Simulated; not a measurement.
# CuI: from ε₂ to the dielectric constant ε∞

Marshite (CuI), cubic, space group F4̄3m (No. 216); a = 6.063 Å. The run used PBEsol, from independent transitions between the bands, on a mesh of 10 × 10 × 10 k-points with the bands interpolated in between, with Gaussian lines of 0.17 eV full width.

By the Kramers–Kronig relation, ε₂ at all energies fixes ε₁ at zero, which with the ions held still is ε∞.

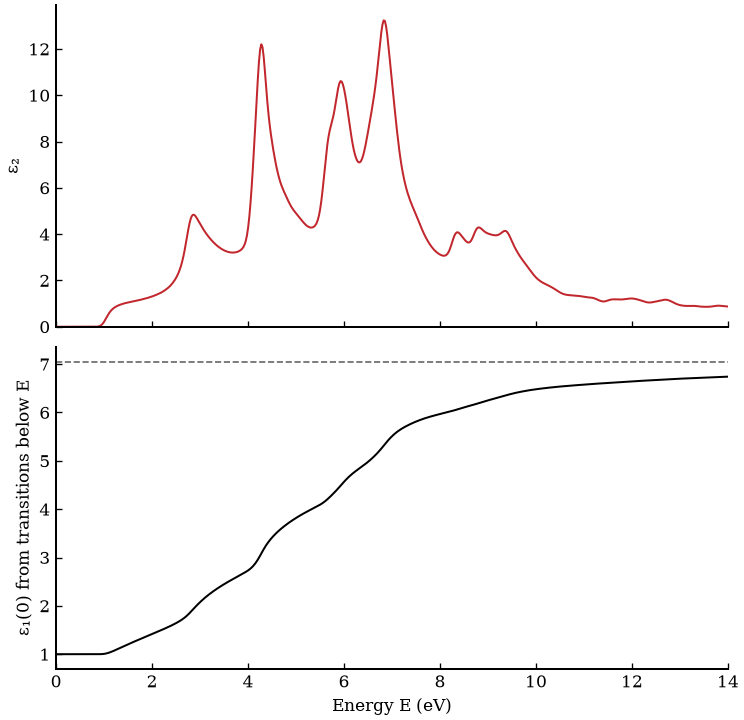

The lower curve adds up the transitions by ε₁(0) = 1 + (2/π) ∫ ε₂(E)/E dE, from zero to the energy on the axis. The dashed line marks where the run's own curve of ε₁ starts, 7.05. Half of what exceeds 1 is reached at 5.4 eV; transitions above 8 eV add 1.08. The integral ends at 6.74, so a small part comes from transitions beyond the plot. Weighted with E instead of 1/E, the same integral counts electrons: up to 14 eV it comes to 8.1 electrons for each CuI.

Local fields, left out here, as a rule lower ε∞. The attraction between electron and hole is left out; it would move strength to lower energies. Two errors of the gap work against each other: PBEsol as a rule makes it too small, and leaving out spin–orbit coupling, which is sizeable for I, as a rule makes it too large.

Unless a measurement is named, the values are calculated.

Cost of the run (SCF, optical response and bands, PBEsol, CuI, 2 atoms, k-mesh 6×6×6, cutoff 420 eV, dense mesh 10×10×10): 14 s of wall time on 4 threads of Arm Neoverse V1, shared host.
